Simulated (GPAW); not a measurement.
# KCl: electron bands

Sylvite (KCl) in the cubic space group Fm3̄m, a = 6.293 Å. The bands below were computed with PBE in GPAW (a plane-wave cutoff of 450 eV). Dots are the computed points. Zero is the top of the valence band.

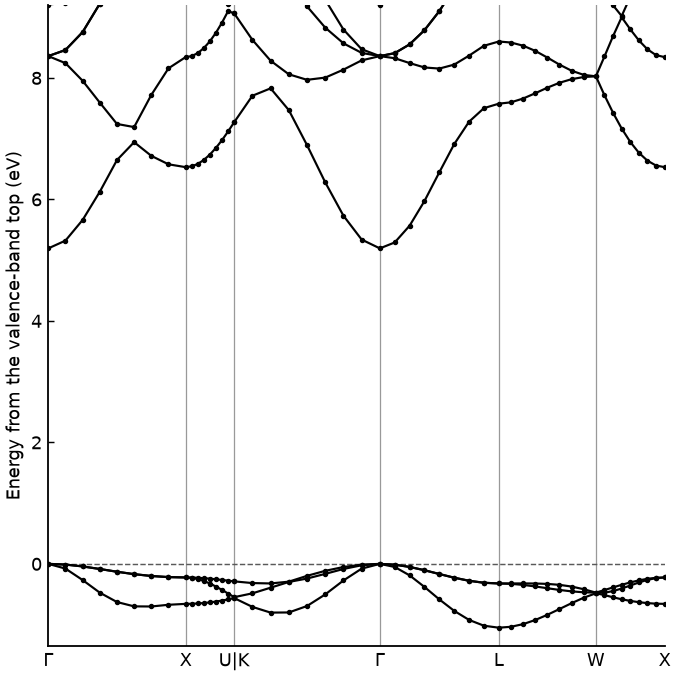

Both band edges lie at Γ on this path. The smallest gap on the path, 5.19 eV, is a vertical one to within 0.01 eV. The top valence bands (3 of them) reach down to −1.1 eV. PBE as a rule gives too small a gap, so the measured one is probably larger.

Measured cost of this study's runs, whether or not they are used above (GPAW, PBE, KCl, 2 atoms, cutoff 450 eV), all on 4 MPI ranks of Arm Neoverse V1, shared host:

| run | k-mesh | wall time |
| --- | --- | --- |
| SCF | 6×6×6 | 7.2 s |
| bands | – | 10 s |

Each time is that of one step. Some steps read the files of earlier runs, which need not all be listed here.
